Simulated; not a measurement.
# BaAlF₅: the ²⁷Al central transition at 11.7 and 23.5 T

BaAlF₅, orthorhombic, space group P2₁2₁2₁ (No. 19). The field gradients at the nuclei come from a PBEsol calculation by the program. ²⁷Al has spin 5/2. Drawn is its central transition under fast spinning, to second order in the quadrupolar coupling, with 0.31 ppm of broadening; dotted lines mark the isotropic shift.

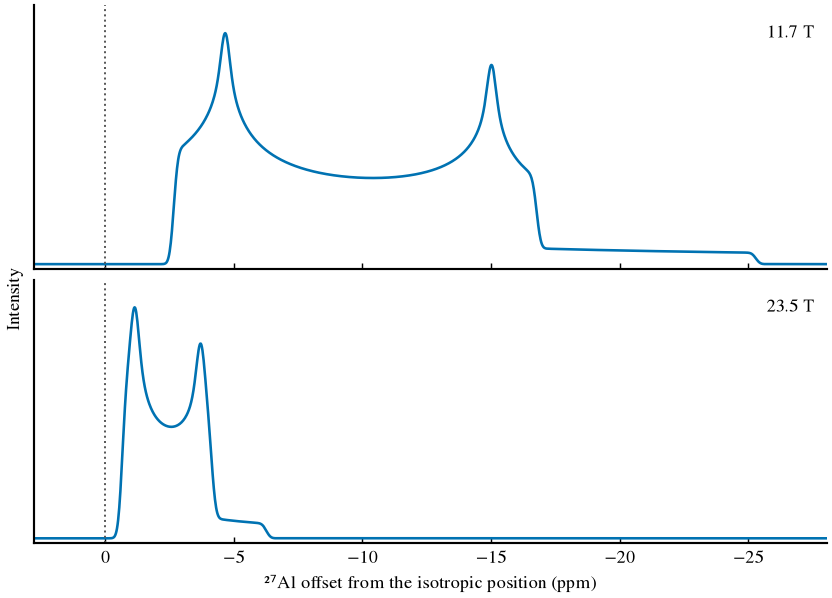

| site | neighbours | atoms in the computed cell | C_Q (MHz) | η |
| --- | --- | --- | --- | --- |
| Al | six F at 1.78 to 1.88 Å | 4 | 5.33 | 0.14 |

The steps and horns of the line aren't separate sites; they belong to crystallites turned differently against the field. The second-order effect pulls the line to the right of its isotropic position, the centre of gravity of Al by 10.2 ppm at 11.7 T and by 2.5 ppm at 23.5 T. In ppm it falls with the square of the field, so the line also narrows by the same factor, 4.0. NMR of BaAlF₅ has been measured on another structure (P2₁/c).

The run (SCF and fields at the nuclei, PBEsol, BaAlF5, 28 atoms, k-mesh 4×3×2, cutoff 420 eV) took 11 s on 8 threads of Arm Neoverse V2, shared host.
